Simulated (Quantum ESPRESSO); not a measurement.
## Pd (Palladium): heat capacity C_V against temperature, fitted and tested on a withheld row

System: Pd (Palladium), 1 Pd in the cell, space group Fm-3m. Cell as run: a = 2.719, b = 2.719, c = 2.719 Å, angles 60.0, 60.0, 60.0°, 1 atoms. From the study “Pd (Palladium): phonons by linear response”.

Method: DFT LDA, scalar-relativistic, plane waves, GBRV ultrasoft pseudopotentials (Quantum ESPRESSO 7.5). Settings shared by all rows: cutoff 40 Ry, 16×16×16 k-mesh, Marzari-Vanderbilt occupations, smearing width 0.02 Ry, 4×4×4 q-mesh, acoustic sum rule “crystal”, DOS mesh 20×20×20. These are harmonic frequencies at zero temperature: anharmonic shifts and linewidths and thermal expansion are left out.

Harmonic thermodynamic functions per atom, summed over the density of states scaled to three modes an atom; melting is ignored.

The table, with one value held back:

```tsv
temperature (K)	heat capacity C_V (J/mol-atom/K)
0	0.00
50	7.00
100	16.52
200	22.29
300	?
400	24.24
500	24.49
600	24.62
700	24.71
800	24.76
900	24.80
1000	24.83
```

What heat capacity C_V should the row at temperature = 300 K hold? Fit a suitable law to the other rows.

**Law.** At high temperature the harmonic heat capacity approaches 3R as C_V = 3R (1 − Θ²/20T² + b/T⁴), a parabola in 1/T², with Θ the second-moment Debye temperature. Only rows above 0.85 × 3R are used. In symbols, C_V = c0 + c1 w + c2 w², w = 10⁴/T², with heat capacity C_V in J/mol-atom/K.

**Fit.** Least squares on 8 rows gives c0 = 24.9404, c1 = -11.4322 and c2 = 3.323.

```tsv
temperature (K)	w	computed	fit	computed − fit
200	0.25	22.29	22.290	0.000
400	0.0625	24.24	24.239	0.001
500	0.04	24.49	24.488	0.002
600	0.027778	24.62	24.625	-0.005
700	0.020408	24.71	24.708	0.002
800	0.015625	24.76	24.763	-0.003
900	0.012346	24.80	24.800	0.000
1000	0.01	24.83	24.826	0.004
```

The intercept, 24.94, stands against 3R = 24.94 J/(mol K). From the linear term, Θ = √(−20 × 10⁴ c1 / c0) = 303 K.

**Prediction.** At temperature = 300 K, w = 0.11111, so the law predicts 23.711 J/mol-atom/K. The computed value is 23.70 J/mol-atom/K, 0.011 below the prediction (under 0.1 % of it). The row lies between fitted rows, so this is an interpolation. The miss is 4.3 times the rms residual of the fit, 0.003.

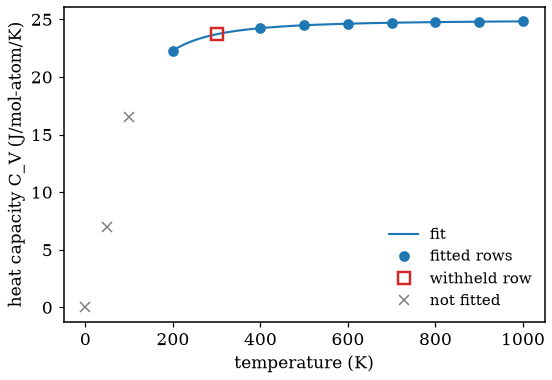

The rows, the fitted law and the withheld row.

Wall times in the study that this comes from, which may hold more runs than are used here (LDA, Pd, 1 atom, k-mesh 16×16×16, cutoff 40 Ry), on shared hosts:

| program | run | q-mesh | hardware | wall time |
| --- | --- | --- | --- | --- |
| Quantum ESPRESSO's pw.x | SCF | – | 4 MPI ranks of Arm Neoverse V1 | 4.1 s |
| Quantum ESPRESSO's ph.x | phonons by linear response | 4×4×4 | 4 MPI ranks of Arm Neoverse V1 | 27 min |
| Quantum ESPRESSO's matdyn.x | phonon density of states | 4×4×4 | 1 thread of Arm Neoverse V1 | 4.4 s |

Each time is that of one step. Some steps read the files of earlier runs, which need not all be listed here.

[Host names and launcher messages were left out of these logs when they were recorded.]

[Logs are printed without paths, hosts, clocks, repeated set-up lines and the standing remarks that a program may print on its own settings, such as how far it seeks lower states.]

[Hosts, paths, dates, database ids (printed as entryN), source tags and the programs' standing remarks are cut or masked in the printed files.]
